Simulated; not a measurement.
## Single-point calculation, with input and output: W

System: W (1 atom in the cell).
Method: DFT PBE, scalar-relativistic, plane waves, PAW, no spin polarisation.

The structure derives from a Materials Project entry. It belongs to a series of runs on one base structure; here: input drawn at random.

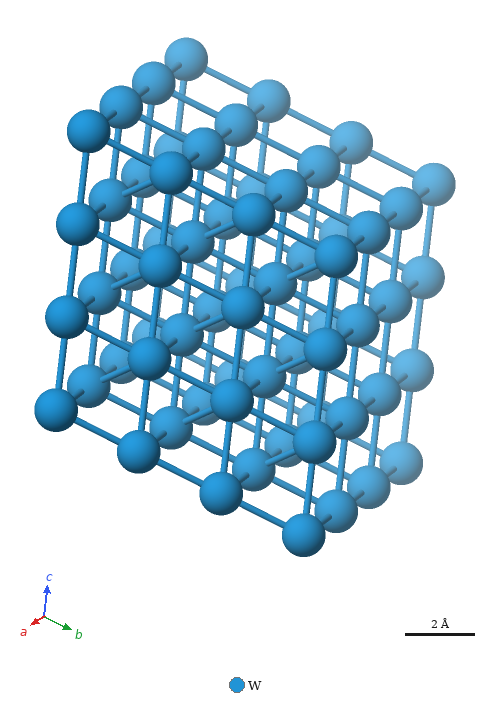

*The input geometry (ball-and-stick view of the cell of the calculation, repeated 3 × 3 × 3, seen slightly off an axis).*

Near neighbours in the crystal (not all of them lie inside the picture): W has 8 W at 2.75 Å.

### Input file
```yaml
crystal:
  lattice:
    - [-1.5851577801, 1.5851577801, 1.5851577801]
    - [1.5851577801, -1.5851577801, 1.5851577801]
    - [1.5851577801, 1.5851577801, -1.5851577801]
  atoms:
    - { symbol: W, position: [0.0, 0.0, 0.0] }
basis:
  ecutwfc: 420
  ecutrho_ratio: 10
kpoints:
  mp_grid: { grid: [6, 6, 6] }
hamiltonian:
  xc: pbe
scf:
  occupations: { method: gaussian, width: 0.1 }
  n_extra_bands: 3
  self_checks: high
output:
  forces: true
  stress: true
  eigenvalues: true
```

Hardware: 1 thread of an x86-64 CPU, shared host.

Launched with:
```bash
dft run input.yaml --threads 1 --pin off --max-ram 1331MiB --backend cpu --events-out ev --progress --plain --runs-dir out
```

### Output
```
scf.n_extra_bands = 3 over 7 filled bands (N_el = 14.0): the run solves 10 bands
Engine: dft, x86_64-unknown-linux-gnu
Pseudopotentials: kind: paw
Pseudopotential: W, paw, valence charge 14, recommended cutoff 420 eV (normal), W.paw
Functional definition: PBE
  parameter kappa = 0.804
  parameter beta = 0.06672455060314922
  exchange = pbe_x(kappa = kappa, mu = beta*pi^2/3)
  correlation = pbe_c(beta = beta)
Crystal: 1 atoms, lattice volume = 15.932 Å³
Basis set: ecut = 420 eV, 321 PW (Γ), exchange–correlation on 60×60×60 points (8 copies of the dense FFT grid, shifted against one another)
Bands: 10, of which v1, the nominal top of the filled ones, is band 7 counted from 1 (6 counted from 0)
Symmetry: 48 space group operations
Space group: Im-3m (ITA 229), of the structure as read, at distance tolerance 2.5e-5 Å
k-points: 16 of 216
Non-local potential: W, projectors of the file, l = 0: 3, l = 1: 2, l = 2: 2, l = 3: 1
PAW form: soft (Blöchl's): semilocal exchange-correlation on the pseudo side does not see the compensation charge
PAW one-centre angular grid: W, 590 points (default); XC on 64 Gauss nodes
Initial density: superposition of atomic densities (neutral atoms: chi_scale 0, normalization atom), corrected by the library's trained network
Initial wavefunctions: pseudopotential atomic-orbital guess
Functional: x = pbe(κ = 0.804, μ = 0.2195149727645171), c = pbe(β = 0.06672455060314922)
SCF iter   1: F=—  HF=-10384.870491 eV  |F-HF|=—  |Δ(HF+E_count)|=         —  Δρ=3.88e-3  dr2=1.87e-3  ethr=1.77e-3  ⟨swp⟩=4.9  Hψ=884  notcnv=0
preconditioner: auto → none  [insulator: Δε(μ)=0.295 eV  Ē_g=6.861 eV  σ=0.100 eV  W_gap=0.96  n_scr=0 (ndim 8)  ℏωp=22.8 eV  f_vac=0.000  D(μ)=0.18/eV (n_scr^D=0)  ε∞_Penn≈12.0]
SCF iter   2: F=—  HF=-10384.869720 eV  |F-HF|=—  |Δ(HF+E_count)|=   7.71e-4  Δρ=1.51e-3  dr2=1.69e-4  ethr=1.34e-5  ⟨swp⟩=2.0  Hψ=326  notcnv=0
SCF iter   3: F=—  HF=-10384.869739 eV  |F-HF|=—  |Δ(HF+E_count)|=   1.91e-5  Δρ=3.72e-4  dr2=5.79e-6  ethr=1.21e-6  ⟨swp⟩=2.4  Hψ=232  notcnv=0
SCF iter   4: F=—  HF=-10384.869744 eV  |F-HF|=—  |Δ(HF+E_count)|=   5.05e-6  Δρ=3.71e-5  dr2=1.54e-7  ethr=4.14e-8  ⟨swp⟩=2.8  Hψ=285  notcnv=0
iter 5 did not close the SCF: its close was put off for the readings that it lacked (scf_convergence_deferred on its scf_iter line)
SCF iter   5: F=-10384.869744 eV  HF=-10384.869744 eV  |F-HF|=1.23e-8  |Δ(HF+E_count)|=   5.42e-8  Δρ=1.07e-5  dr2=1.45e-8  ethr=1.10e-9  ⟨swp⟩=2.0  Hψ=273  notcnv=0
SCF iter   6: F=-10384.869744 eV  HF=-10384.869744 eV  |F-HF|=4.38e-10  |Δ(HF+E_count)|=   6.75e-9  Δρ=2.03e-6  dr2=5.24e-10  ethr=1.04e-10  ⟨swp⟩=2.0  Hψ=555  notcnv=0
SCF 1 converged in 6 iterations: F = -10384.869744 eV  dr2 = 5.24e-10
  greatest PAW one-centre occupation: 1.000 electrons in one spin orbital (limit 2), on the W atom at site 0 (counted from 0), in its partial waves of l = 0
SCF converged after 6 iterations
Free energy (F): -10384.869744 eV
Harris-Foulkes:  -10384.869744 eV  (|F-HF|=4.38e-10)
Internal energy: -10384.868715 eV  (E = F + TS)
E sigma→0 (E₀):  -10384.869230 eV
Entropy (-TS):   -0.001029 eV (-1.029 meV/atom)
Fermi energy:    22.697769 eV
--- Per-component energies (eV) ---
  E_band       = -82.671130
  E_kinetic    = 450.213052
  E_local      = -602.951878  (includes V_loc(G=0)·N_el)
  E_nonlocal   = 0.611697
  E_hartree    = 216.689298
  E_xc         = -267.030226
  E_vxc        = -238.922675  (∫ρ·V_xc dr)
  E_paw        = -8562.511497  (= ΣΔE_a)
  E_vpaw       = -125.000572  (= ΣTr[D̂ρ^β])
  E_aug_tail   = -0.000001  (compensation charges beyond the density's cutoff)
  E_ewald      = -1619.889159
  E_smearing   = -0.001029  (= −TS)
  E_closure    = -0.000000  (closes the sum)
  Σ components = -10384.869744   (vs F -10384.869744, Δ=0.00e0)
--- Forces (eV/Å), atoms counted from 1 ---
  atom   1  W      0.00000000    -0.00000000     0.00000000
  max |Σ_I F_I| component: 8.22e-31 eV/Å
--- Stress (GPa, compression-positive) ---
        2.029175       0.000000       0.000000
        0.000000       2.029175      -0.000000
        0.000000       0.000000       2.029175
  P = ⅓ Tr σ = 2.0292 GPa (20.292 kbar)
--- Band table (eV; the first three rows and the last of 16) ---
  k-point 0: bands = ["-51.5629", "-15.1753", "-15.1753", "-15.1753", "12.8923", "21.2906", "21.2906", "21.2906", "24.7568", "24.7568"]
  k-point 1: bands = ["-51.5300", "-15.5134", "-15.2818", "-15.1770", "14.1323", "20.5904", "20.9869", "22.5596", "24.0646", "24.8078"]
  k-point 2: bands = ["-51.4638", "-16.1494", "-15.4888", "-15.1805", "16.1133", "19.4493", "21.0358", "24.5069", "25.2125", "25.9100"]
  k-point 15: bands = ["-51.3321", "-16.0675", "-16.0675", "-16.0675", "16.7051", "16.7051", "27.6535", "27.6535", "27.6535", "30.7052"]
```

### Key numbers

```tsv
quantity	value
outcome	converged
space group (tolerance 0.01 Å)	Im-3m (229)
electrons treated	14
free energy	−10384.8697 eV
Fermi energy	22.698 eV
gap on the k-point mesh	none (metallic)
pressure	2.03 GPa
largest force (length of the vector)	under 0.001 eV/Å
wall time	1.5 s
peak memory	0.28 GiB
```

### Remarks

Spin–orbit coupling is left out, which matters for W.
